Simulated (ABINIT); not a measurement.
# Dielectric calculation, with input and output: CSO (part 1 of 3)

The run: dielectric calculation of CSO (R3m, 3 atoms in the cell). Method and program: Kohn-Sham DFT of a periodic cell, PBEsol, PseudoDojo NC SR PBEsol v0.4.1 standard, no spin polarisation (ABINIT 10.8.3).

The structure derives from a Materials Project entry.

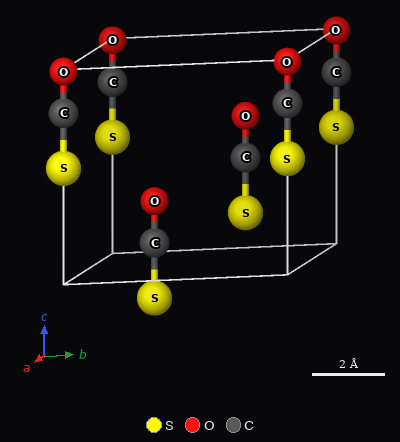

Figure 1. The structure (ball-and-stick view of the cell 3 times as large as that of the calculation, set on its symmetry axes, seen slightly off an axis). An atom can appear more than once, as a periodic image.

### Input
```
# Datasets
ndtset 3

# Pseudopotentials
pp_dirpath "./"
pseudos "S.upf, O.upf, C.upf"

# Structure
acell 4.3083387848 4.3083387848 4.3083387848 Angstrom
rprim
     0.7645612822     0.4414196621     0.4696751299
    -0.7645612822     0.4414196621     0.4696751299
     0.0000000000    -0.8828393242     0.4696751299
ntypat 3
znucl 16 8 6
natom 3
typat 1 2 3
xred
   0.5410040000   0.5410040000   0.5410040000
   0.9914930000   0.9914930000   0.9914930000
   0.7977030000   0.7977030000   0.7977030000

# Plane-wave basis
ecut 37.0

# k points
ngkpt 4 4 4
nshiftk 1
shiftk 0.0 0.0 0.0

# Exchange and correlation
ixc -116133

# Bands and occupations
nband 8
occopt 1

# SCF cycle
nstep 80
diemac 6.0

# Output
prteig 0
prtebands 0
prtwf 0
prtden 0
prtpot 0

# Dataset 1: ground state
kptopt1 1
tolvrs1 1.0e-15
prtwf1 1

# Dataset 2: derivatives of the wave functions by k
iscf2 -3
rfelfd2 2
rfdir2 1 1 1
getwfk2 1
kptopt2 2
nqpt2 1
qpt2 0.0 0.0 0.0
tolwfr2 1.0e-18
prtwf2 1

# Dataset 3: response at q = 0 to electric field
rfelfd3 3
rfdir3 1 1 1
getwfk3 1
getddk3 2
kptopt3 2
nqpt3 1
qpt3 0.0 0.0 0.0
tolvrs3 1.0e-8
```

### File mrgddb.in
```
merged_DDB
CSO
2
runo_DS1_DDB
runo_DS3_DDB
```

### File anaddb.abi
```
ddb_filepath "merged_DDB"
output_file "anaddb.abo"
outdata_prefix "ana"
asr 1
chneut 1
dipdip 1
dieflag 2
enunit 0
```

Machine: 1 thread of Intel Xeon @ 2.50GHz (Skylake/Cascade Lake), 32 GiB of memory available, shared host.

Launch command:
```bash
abinit run.abi > log 2>&1
mrgddb < mrgddb.in > mrgddb.log 2>&1
anaddb anaddb.abi > anaddb.log 2>&1
```

### Log
```
.Version 10.8.3 of ABINIT
 DATASET    1 : space group R3 m (#160); Bravais hR (rhombohedral)
================================================================================
 Values of the parameters that define the memory need for DATASET  1.
     intxc =       0    ionmov =       0      iscf =       7    lmnmax =       6
     lnmax =       6     mgfft =      48  mpssoang =       3    mqgrid =    3001
     natom =       3  nloc_mem =       1    nspden =       1   nspinor =       1
    nsppol =       1      nsym =       6    n1xccc =    2501    ntypat =       3
    occopt =       1   xclevel =       2
       mpw =        5538          nfft =      110592          nkpt =          13
================================================================================
================================================================================

 DATASET    2 : space group R3 m (#160); Bravais hR (rhombohedral)
================================================================================
 Values of the parameters that define the memory need for DATASET  2 (RF).
     intxc =       0      iscf =      -3    lmnmax =       6     lnmax =       6
     mgfft =      48  mpssoang =       3    mqgrid =    3001     natom =       3
  nloc_mem =       1    nspden =       1   nspinor =       1    nsppol =       1
      nsym =       6    n1xccc =    2501    ntypat =       3    occopt =       1
   xclevel =       2
      nfft =      110592          nkpt =          36
================================================================================
================================================================================

 DATASET    3 : space group R3 m (#160); Bravais hR (rhombohedral)
================================================================================
 Values of the parameters that define the memory need for DATASET  3 (RF).
     intxc =       0      iscf =       7    lmnmax =       6     lnmax =       6
     mgfft =      48  mpssoang =       3    mqgrid =    3001     natom =       3
  nloc_mem =       1    nspden =       1   nspinor =       1    nsppol =       1
      nsym =       6    n1xccc =    2501    ntypat =       3    occopt =       1
   xclevel =       2
      nfft =      110592          nkpt =          36
================================================================================
================================================================================

--------------------------------------------------------------------------------
------------- Echo of variables that govern the present computation ------------
--------------------------------------------------------------------------------
 -outvars: echo values of preprocessed input variables --------
            acell      8.1415803609E+00  8.1415803609E+00  8.1415803609E+00 Bohr
              amu      3.20660000E+01  1.59994000E+01  1.20110000E+01
           diemac      6.00000000E+00
             ecut      3.70000000E+01 Hartree
           getddk1          0
           getddk2          0
           getddk3          2
           getwfk1          0
           getwfk2          1
           getwfk3          1
             iscf1          7
             iscf2         -3
             iscf3          7
              ixc     -116133
           jdtset        1    2    3
           kptopt1          1
           kptopt2          2
           kptopt3          2
         kptrlatt        4    0    0      0    4    0      0    0    4
          kptrlen      3.25663214E+01
            natom           3
            nband1          8
            nband2          8
            nband3          8
           ndtset           3
            ngfft          48      48      48
             nkpt1         13
             nkpt2         36
             nkpt3         36
             nqpt1          0
             nqpt2          1
             nqpt3          1
            nstep          80
             nsym           6
           ntypat           3
        optdriver1          0
        optdriver2          1
        optdriver3          1
           prtden           0
        prtebands           0
           prteig           0
            prtwf1          1
            prtwf2          1
            prtwf3          0
           rfelfd1          0
           rfelfd2          2
           rfelfd3          3
            rprim      7.6456128220E-01  4.4141966210E-01  4.6967512990E-01
                      -7.6456128220E-01  4.4141966210E-01  4.6967512990E-01
                       0.0000000000E+00 -8.8283932420E-01  4.6967512990E-01
          spgroup         160
           tolvrs1     1.00000000E-15
           tolvrs2     0.00000000E+00
           tolvrs3     1.00000000E-08
           tolwfr1     0.00000000E+00
           tolwfr2     1.00000000E-18
           tolwfr3     0.00000000E+00
            typat      1  2  3
           xangst      6.7001124471E-17  8.7698271471E-17  3.2841965580E+00
                      -8.4966661983E-17 -1.1528728594E-16  6.0189164921E+00
                      -5.4100368228E-16 -2.1388080512E-16  4.8425029148E+00
            xcart      1.2661377538E-16  1.6572571480E-16  6.2062320382E+00
                      -1.6056372098E-16 -2.1786139622E-16  1.1374103745E+01
                      -1.0223487926E-15 -4.0417614527E-16  9.1510042728E+00
             xred      5.4100400000E-01  5.4100400000E-01  5.4100400000E-01
                       9.9149300000E-01  9.9149300000E-01  9.9149300000E-01
                       7.9770300000E-01  7.9770300000E-01  7.9770300000E-01
            znucl       16.00000    8.00000    6.00000

================================================================================

 chkinp: Checking input parameters for consistency, jdtset=   1.

 chkinp: Checking input parameters for consistency, jdtset=   2.

 chkinp: Checking input parameters for consistency, jdtset=   3.

================================================================================
== DATASET  1 ==================================================================

--- !DatasetInfo
iteration_state: {dtset: 1, }
dimensions: {natom: 3, nkpt: 13, mband: 8, nsppol: 1, nspinor: 1, nspden: 1, mpw: 5538, }
cutoff_energies: {ecut:  37.0, pawecutdg:  -1.0, }
electrons: {nelect:   1.60000000E+01, charge:   0.00000000E+00, occopt:   1.00000000E+00, tsmear:   1.00000000E-02, }
meta: {optdriver: 0, ionmov: 0, optcell: 0, iscf: 7, paral_kgb: 0, }
...

 Real(R)+Recip(G) space primitive vectors, cartesian coordinates (Bohr,Bohr^-1):
 R(1)=  6.2247371  3.5938537  3.8238978  G(1)=  0.0803247  0.0463755  0.0871711
 R(2)= -6.2247371  3.5938537  3.8238978  G(2)= -0.0803247  0.0463755  0.0871711
 R(3)=  0.0000000 -7.1877073  3.8238978  G(3)=  0.0000000 -0.0927509  0.0871711
 Unit cell volume ucvol=  5.1326179E+02 bohr^3
 Angles (23,13,12)=  9.97359550E+01  9.97359550E+01  9.97359550E+01 degrees

 getcut: wavevector=  0.0000  0.0000  0.0000  ngfft=  48  48  48
         ecut(hartree)=     37.000   => boxcut(ratio)=   2.15313

--- Pseudopotential description ------------------------------------------------
- pspini: atom type   1  psp file is ./S.upf
  16.00000   6.00000  180301                  znucl, zion, pspdat
12 -116133 2 -1 1146                          pspcod,pspxc,lmax,lloc,mmax
     nproj     2     2     2

- pspini: atom type   2  psp file is ./O.upf
   8.00000   6.00000  180301                  znucl, zion, pspdat
12 -116133 2 -1 936                           pspcod,pspxc,lmax,lloc,mmax
     nproj     2     2     1

- pspini: atom type   3  psp file is ./C.upf
   6.00000   4.00000  180301                  znucl, zion, pspdat
12 -116133 1 -1 1248                          pspcod,pspxc,lmax,lloc,mmax
     nproj     2     2     0

   3.08745608E+02                                ecore*ucvol(ha*bohr**3)
--------------------------------------------------------------------------------

================================================================================

--- !BeginCycle
iteration_state: {dtset: 1, }
solver: {iscf: 7, nstep: 80, nline: 4, wfoptalg: 0, }
tolerances: {tolvrs: 1.00E-15, }
...

     iter   Etot(hartree)      deltaE(h)  residm     vres2
 ETOT  1  -33.311065929190    -3.331E+01 2.251E-01 1.648E+02
 ETOT  2  -33.419502590798    -1.084E-01 3.493E-04 3.784E+02
 ETOT  3  -33.474545412566    -5.504E-02 7.650E-04 1.244E+01
 ETOT  4  -33.472338217811     2.207E-03 4.625E-05 2.196E+01
 ETOT  5  -33.475494621862    -3.156E-03 1.029E-04 2.152E+00
 ETOT  6  -33.475784964801    -2.903E-04 9.401E-06 6.940E-02
 ETOT  7  -33.475796150130    -1.119E-05 2.064E-07 1.794E-02
 ETOT  8  -33.475798565109    -2.415E-06 6.123E-08 1.193E-04
 ETOT  9  -33.475798585213    -2.010E-08 2.990E-10 3.439E-06
 ETOT 10  -33.475798585446    -2.329E-10 1.815E-11 7.054E-07
 ETOT 11  -33.475798585519    -7.316E-11 2.786E-12 3.154E-08
 ETOT 12  -33.475798585524    -4.420E-12 8.211E-14 4.084E-09
 ETOT 13  -33.475798585524    -4.619E-13 8.582E-15 3.921E-10
 ETOT 14  -33.475798585525    -6.608E-13 1.592E-15 4.829E-11
 ETOT 15  -33.475798585525     3.340E-13 2.182E-16 1.635E-12
 ETOT 16  -33.475798585524     3.624E-13 4.157E-18 3.597E-13
 ETOT 17  -33.475798585525    -3.837E-13 1.281E-18 2.936E-14
 ETOT 18  -33.475798585525    -7.603E-13 6.233E-20 1.107E-15
 ETOT 19  -33.475798585524     1.428E-12 6.604E-21 2.804E-16

 At SCF step   19       vres2   =  2.80E-16 < tolvrs=  1.00E-15 =>converged.

 Cartesian components of stress tensor (hartree/bohr^3)
  sigma(1 1)=  9.35330701E-06  sigma(3 2)=  0.00000000E+00
  sigma(2 2)=  9.35330696E-06  sigma(3 1)=  0.00000000E+00
  sigma(3 3)=  7.61710106E-05  sigma(2 1)=  0.00000000E+00

--- !ResultsGS
iteration_state: {dtset: 1, }
comment   : Summary of ground state results
lattice_vectors:
- [  6.2247371,   3.5938537,   3.8238978, ]
- [ -6.2247371,   3.5938537,   3.8238978, ]
- [  0.0000000,  -7.1877073,   3.8238978, ]
lattice_lengths: [   8.14158,    8.14158,    8.14158, ]
lattice_angles: [ 99.736,  99.736,  99.736, ] # degrees, (23, 13, 12)
lattice_volume:   5.1326179E+02
convergence: {deltae:  1.428E-12, res2:  2.804E-16, residm:  6.604E-21, diffor: null, }
etotal    :  -3.34757986E+01
entropy   :   0.00000000E+00
fermie    :  -1.02369208E-01
cartesian_stress_tensor: # hartree/bohr^3
- [  9.35330701E-06,   0.00000000E+00,   0.00000000E+00, ]
- [  0.00000000E+00,   9.35330696E-06,   0.00000000E+00, ]
- [  0.00000000E+00,   0.00000000E+00,   7.61710106E-05, ]
pressure_GPa:  -9.3047E-01
xred      :
- [  5.4100E-01,   5.4100E-01,   5.4100E-01,  S]
- [  9.9149E-01,   9.9149E-01,   9.9149E-01,  O]
- [  7.9770E-01,   7.9770E-01,   7.9770E-01,  C]
cartesian_forces: # hartree/bohr
- [  2.00335176E-19,   9.48219451E-19,  -2.44992188E-03, ]
- [ -8.76601203E-20,  -4.78747356E-19,  -1.79624328E-02, ]
- [ -1.12675056E-19,  -4.69472095E-19,   2.04123547E-02, ]
force_length_stats: {min:   2.44992188E-03, max:   2.04123547E-02, mean:   1.36082364E-02, }
...

 Integrated electronic density in atomic spheres:
 ------------------------------------------------
 Atom  Sphere_radius  Integrated_density
    1        2.00000          4.03009841
    2        2.00000          6.51502360
    3        2.00000          5.09342750
================================================================================

 ----iterations are completed or convergence reached----

 Mean square residual over all n,k,spin=   41.491E-22; max=  66.044E-22
 reduced coordinates (array xred) for    3 atoms
       0.541004000000      0.541004000000      0.541004000000
       0.991493000000      0.991493000000      0.991493000000
       0.797703000000      0.797703000000      0.797703000000
 rms dE/dt=  6.0272E-02; max dE/dt=  6.8668E-02; dE/dt below (all hartree)
    1       0.009349607227      0.009349607227      0.009349607227
    2       0.068667863731      0.068667863731      0.068667863731
    3      -0.078073402002     -0.078073402002     -0.078073402002

 cartesian coordinates (angstrom) at end:
    1      0.00000000000000     0.00000000000000     3.28419655798487
    2     -0.00000000000000    -0.00000000000000     6.01891649205199
    3     -0.00000000000000    -0.00000000000000     4.84250291475517

 cartesian forces (hartree/bohr) at end:
    1      0.00000000000000     0.00000000000000    -0.00244992187691
    2     -0.00000000000000    -0.00000000000000    -0.01796243277428
    3     -0.00000000000000    -0.00000000000000     0.02041235465119
 frms,max,avg= 9.1001546E-03 2.0412355E-02   0.000E+00  0.000E+00  4.876E-06 h/b

 cartesian forces (eV/Angstrom) at end:
    1      0.00000000000000     0.00000000000000    -0.12598004815141
    2     -0.00000000000000    -0.00000000000000    -0.92366543078458
    3     -0.00000000000000    -0.00000000000000     1.04964547893599
 frms,max,avg= 4.6794877E-01 1.0496455E+00   0.000E+00  0.000E+00  2.507E-04 e/A
 length scales=  8.141580360898  8.141580360898  8.141580360898 bohr
              =  4.308338784800  4.308338784800  4.308338784800 angstroms
 Fermi (or HOMO) energy (hartree) =  -0.10237   Average Vxc (hartree)=  -0.25178
 Eigenvalues (hartree) for nkpt=  13  k points:
 kpt#   1, nband=  8, wtk=  0.01563, kpt=  0.0000  0.0000  0.0000 (reduced coord)
  -0.87520   -0.59255   -0.33708   -0.25408   -0.25408   -0.25118   -0.10730   -0.10730
 prteigrs : prtvol=0 or 1, do not print more k-points.

--- !EnergyTerms
iteration_state     : {dtset: 1, }
comment             : Components of total free energy in Hartree
kinetic             :  1.86992997828111E+01
hartree             :  1.30387487649197E+01
xc                  : -9.22469141170130E+00
Ewald energy        : -1.59862173074104E+01
psp_core            :  6.01536322142986E-01
local_psp           : -3.93764324130690E+01
non_local_psp       : -1.22804232321716E+00
total_energy        : -3.34757985855240E+01
total_energy_eV     : -9.10922885203359E+02
band_energy         : -5.60378365975602E+00
...

 Cartesian components of stress tensor (hartree/bohr^3)
  sigma(1 1)=  9.35330701E-06  sigma(3 2)=  0.00000000E+00
  sigma(2 2)=  9.35330696E-06  sigma(3 1)=  0.00000000E+00
  sigma(3 3)=  7.61710106E-05  sigma(2 1)=  0.00000000E+00

-Cartesian components of stress tensor (GPa)         [Pressure= -9.3047E-01 GPa]
- sigma(1 1)=  2.75183793E-01  sigma(3 2)=  0.00000000E+00
- sigma(2 2)=  2.75183791E-01  sigma(3 1)=  0.00000000E+00
- sigma(3 3)=  2.24102850E+00  sigma(2 1)=  0.00000000E+00

================================================================================
== DATASET  2 ==================================================================

--- !DatasetInfo
iteration_state: {dtset: 2, }
dimensions: {natom: 3, nkpt: 36, mband: 8, nsppol: 1, nspinor: 1, nspden: 1, mpw: 5538, }
cutoff_energies: {ecut:  37.0, pawecutdg:  -1.0, }
electrons: {nelect:   1.60000000E+01, charge:   0.00000000E+00, occopt:   1.00000000E+00, tsmear:   1.00000000E-02, }
meta: {optdriver: 1, rfelfd: 2, }
...

 mkfilename : getwfk/=0, take file _WFK from output of DATASET   1.

 Real(R)+Recip(G) space primitive vectors, cartesian coordinates (Bohr,Bohr^-1):
 R(1)=  6.2247371  3.5938537  3.8238978  G(1)=  0.0803247  0.0463755  0.0871711
 R(2)= -6.2247371  3.5938537  3.8238978  G(2)= -0.0803247  0.0463755  0.0871711
 R(3)=  0.0000000 -7.1877073  3.8238978  G(3)=  0.0000000 -0.0927509  0.0871711
 Unit cell volume ucvol=  5.1326179E+02 bohr^3
 Angles (23,13,12)=  9.97359550E+01  9.97359550E+01  9.97359550E+01 degrees
 setup1 : take into account q-point for computing boxcut.

 getcut: wavevector=  0.0000  0.0000  0.0000  ngfft=  48  48  48
         ecut(hartree)=     37.000   => boxcut(ratio)=   2.15313
--------------------------------------------------------------------------------

 ==>  initialize data related to q vector <==

 The list of irreducible perturbations for this q vector is:
    1)    idir= 1    ipert=   4
    2)    idir= 2    ipert=   4
    3)    idir= 3    ipert=   4

================================================================================
```
